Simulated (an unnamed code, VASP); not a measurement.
# Rb2PtF6 (Rb2PtF6 (P-3m1)): VASP beside the unnamed code

Wanted: the spread between two codes on one cell, functional and k mesh. The cell is taken from a series of runs on this material, whose earlier steps may have relaxed or scaled it; both programs get it as it stands.

Program: the unnamed code. Level of theory: plane waves, with VASP 6.6.1 beside it; single point at PBEsol. Results are calculated unless marked as measured.

## (1) Set-up

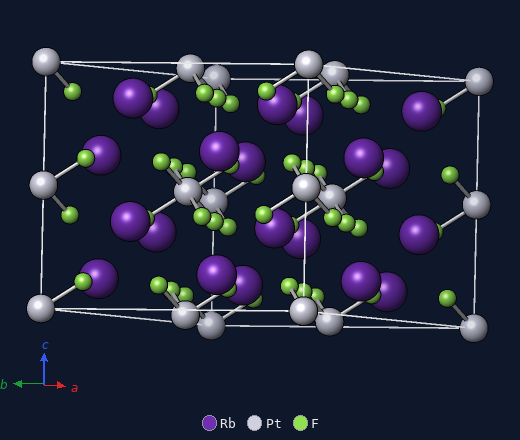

The starting structure, seen from a free direction (rubidium purple, platinum light grey, fluorine green). Some periodic images of atoms are drawn too.

The cell holds 54 atoms: 12 Rb, 6 Pt and 36 F. Cell: a = 10.339 Å, b = 10.339 Å, c = 9.595 Å, α = 90.0°, β = 90.0°, γ = 120.0°. It derives from Rb2PtF6 (Rb2PtF6 (P-3m1)).

## (2) VASP: single point, PBEsol

A single point gives forces, pressure and levels at one fixed geometry, so differences don't come from the geometry; what else differs is listed under the comparison.

Lines of VASP's logs that name or quote its potential files are left out.

Contents of INCAR:

```
SYSTEM = Rb2PtF6
PREC = Accurate
ENCUT = 520
EDIFF = 1E-05
NELM = 100
ISMEAR = 0
SIGMA = 0.05
LREAL = Auto
ALGO = Fast
GGA = PS
LASPH = .TRUE.
LORBIT = 11
LWAVE = .FALSE.
LCHARG = .FALSE.
NCORE = 8
ISIF = 2
```

Contents of POSCAR:

```
Rb2PtF6
1.0
    8.9535488491      5.1693337242      0.0000000000
   -8.9535487475      5.1693337230      0.0000000000
    0.0000000000      0.0000000000      9.5947507322
Rb Pt F
12 6 36
Direct
    0.3333333333      0.3333333367      0.3559839202
    0.3333333333      0.3333333367      0.8559839202
    0.6666666667      0.0000000033      0.3559839202
    0.6666666667      0.0000000033      0.8559839202
    0.0000000000      0.6666666700      0.3559839202
    0.0000000000      0.6666666700      0.8559839202
    0.3333333333      0.9999999967      0.1440160798
    0.3333333333      0.9999999967      0.6440160798
    0.6666666667      0.6666666633      0.1440160798
    0.6666666667      0.6666666633      0.6440160798
    0.0000000000      0.3333333300      0.1440160798
    0.0000000000      0.3333333300      0.6440160798
    0.0000000000      0.0000000000      0.0000000000
    0.0000000000      0.0000000000      0.5000000000
    0.3333333333      0.6666666667      0.0000000000
    0.3333333333      0.6666666667      0.5000000000
    0.6666666667      0.3333333333      0.0000000000
    0.6666666667      0.3333333333      0.5000000000
    0.3333333333      0.8255743003      0.3898301554
    0.3333333333      0.8255743003      0.8898301554
    0.6666666667      0.4922409669      0.3898301554
    0.6666666667      0.4922409669      0.8898301554
    0.0000000000      0.1589076336      0.3898301554
    0.0000000000      0.1589076336      0.8898301554
    0.5077590331      0.1744256997      0.3898301554
    0.5077590331      0.1744256997      0.8898301554
    0.8410923664      0.8410923664      0.3898301554
    0.8410923664      0.8410923664      0.8898301554
    0.1744256997      0.5077590331      0.3898301554
    0.1744256997      0.5077590331      0.8898301554
    0.1589076336      0.0000000000      0.3898301554
    0.1589076336      0.0000000000      0.8898301554
    0.4922409669      0.6666666667      0.3898301554
    0.4922409669      0.6666666667      0.8898301554
    0.8255743003      0.3333333333      0.3898301554
    0.8255743003      0.3333333333      0.8898301554
    0.3333333333      0.5077590331      0.1101698447
    0.3333333333      0.5077590331      0.6101698446
    0.6666666667      0.1744256997      0.1101698447
    0.6666666667      0.1744256997      0.6101698446
    0.0000000000      0.8410923664      0.1101698447
    0.0000000000      0.8410923664      0.6101698446
    0.1589076336      0.1589076336      0.1101698447
    0.1589076336      0.1589076336      0.6101698446
    0.4922409669      0.8255743003      0.1101698447
    0.4922409669      0.8255743003      0.6101698446
    0.8255743003      0.4922409669      0.1101698447
    0.8255743003      0.4922409669      0.6101698446
    0.5077590331      0.3333333333      0.1101698447
    0.5077590331      0.3333333333      0.6101698446
    0.8410923664      0.0000000000      0.1101698447
    0.8410923664      0.0000000000      0.6101698446
    0.1744256997      0.6666666667      0.1101698447
    0.1744256997      0.6666666667      0.6101698446
```

Contents of KPOINTS:

```
Automatic mesh
0
Gamma
2 2 1
0 0 0
```

Potentials, in the order of the species: Rb_sv, Pt and F (PBE family, release 64).

Started as:

```sh
> mpirun -np 8 vasp_std
```

Numbers of over 12 decimals in the logs are rounded to 6 here.

What it wrote:

```text
[banner, memory and clock lines left out]
running    8 mpi-ranks, on    1 nodes
[...]
|                                                                             |
|           W    W    AA    RRRRR   N    N  II  N    N   GGGG   !!!           |
|           W    W   A  A   R    R  NN   N  II  NN   N  G    G  !!!           |
|           W    W  A    A  R    R  N N  N  II  N N  N  G       !!!           |
|           W WW W  AAAAAA  RRRRR   N  N N  II  N  N N  G  GGG   !            |
|           WW  WW  A    A  R   R   N   NN  II  N   NN  G    G                |
|           W    W  A    A  R    R  N    N  II  N    N   GGGG   !!!           |
|                                                                             |
|     For optimal performance we recommend to set                             |
|       NCORE = 2 up to number-of-cores-per-socket                            |
|     NCORE specifies how many cores store one orbital (NPAR=cpu/NCORE).      |
|     This setting can greatly improve the performance of VASP for DFT.       |
[...]
|                                                                             |
|     You enforced a specific xc type in the INCAR file but a different       |
|     [... a line on the potential file left out ...]
|     I HOPE YOU KNOW WHAT YOU ARE DOING!                                     |
|                                                                             |

 LDA part: xc-table for (Slater+PW92), standard interpolation
 POSCAR, INCAR and KPOINTS ok, starting setup
[...]
entering main loop
       N       E                     dE             d eps       ncg     rms          rms(c)
DAV:   1     0.321758931464E+04    0.32176E+04   -0.22841E+05  1016   0.159E+03
DAV:   2    -0.207047162514E+02   -0.32383E+04   -0.31420E+04  1168   0.373E+02
DAV:   3    -0.274822022928E+03   -0.25412E+03   -0.25238E+03  1176   0.104E+02
DAV:   4    -0.284928006616E+03   -0.10106E+02   -0.10085E+02  1512   0.181E+01
[...]
RMM:  17    -0.240887462903E+03   -0.38401E-04   -0.37427E-04  1320   0.185E-02    0.263E-02
RMM:  18    -0.240887479414E+03   -0.16511E-04   -0.15754E-04  1170   0.125E-02    0.151E-02
RMM:  19    -0.240887488489E+03   -0.90751E-05   -0.88140E-05   986   0.913E-03
   1 F= -.24088749E+03 E0= -.24088749E+03  d E =-.458549E-11
```

Hardware: 8 MPI ranks of Intel Xeon Platinum 8488C (Sapphire Rapids), shared host.

OUTCAR, selected parts (step 2):

```text
  Total       -2.0560787     -2.0560786     -1.4184140     -0.0000000      0.0000000     -0.0000000
  in kB       -3.7090000     -3.7089999     -2.5587044     -0.0000000      0.0000000     -0.0000000
  external PRESSURE =      -3.3255681 kB  Pullay stress =       0.0000000 kB

 POSITION                                       TOTAL-FORCE (eV/Angst)
 -----------------------------------------------------------------------------------
      0.00000      3.44622      3.41558         0.000000     -0.000000      0.020775
      0.00000      3.44622      8.21295         0.000000     -0.000000      0.020775
      5.96903      3.44622      3.41558         0.000000     -0.000000      0.020775
      5.96903      3.44622      8.21295         0.000000     -0.000000      0.020775
     -5.96903      3.44622      3.41558         0.000000     -0.000000      0.020775
     -5.96903      3.44622      8.21295         0.000000     -0.000000      0.020775
     -5.96903      6.89244      1.38180         0.000000     -0.000000     -0.020775
     -5.96903      6.89244      6.17917         0.000000     -0.000000     -0.020775
      0.00000      6.89244      1.38180         0.000000     -0.000000     -0.020775
      0.00000      6.89244      6.17917         0.000000     -0.000000     -0.020775
     -2.98452      1.72311      1.38180         0.000000     -0.000000     -0.020775
     -2.98452      1.72311      6.17917         0.000000     -0.000000     -0.020775
      0.00000      0.00000      0.00000         0.000000     -0.000000      0.000000
      0.00000      0.00000      4.79738         0.000000     -0.000000      0.000000
[...]
-----------------------------------------------------------------------------------
    total drift:                                0.000000     -0.000000     -0.000016

  FREE ENERGIE OF THE ION-ELECTRON SYSTEM (eV)
  ---------------------------------------------------
  free  energy   TOTEN  =      -240.8874884893 eV

  energy  without entropy=     -240.8874884893  energy(sigma->0) =     -240.88748849

[... 2 further parts left out ...]
[key lines of the parts left out:]
E-fermi :  -0.2321
```

The run ends at a pressure of -0.33 GPa, with forces up to 0.021 eV/Å.

(Continued in part 2 of 2.)

[Lines on the potential files, build, host, timing and source positions are cut from VASP's logs without a mark.]

[Logs are printed without paths, hosts, clocks, repeated set-up lines and the standing remarks that a program may print on its own settings, such as how far it seeks lower states.]

[Hosts, paths, dates, database ids (printed as entryN), source tags and the programs' standing remarks are cut or masked in the printed files.]
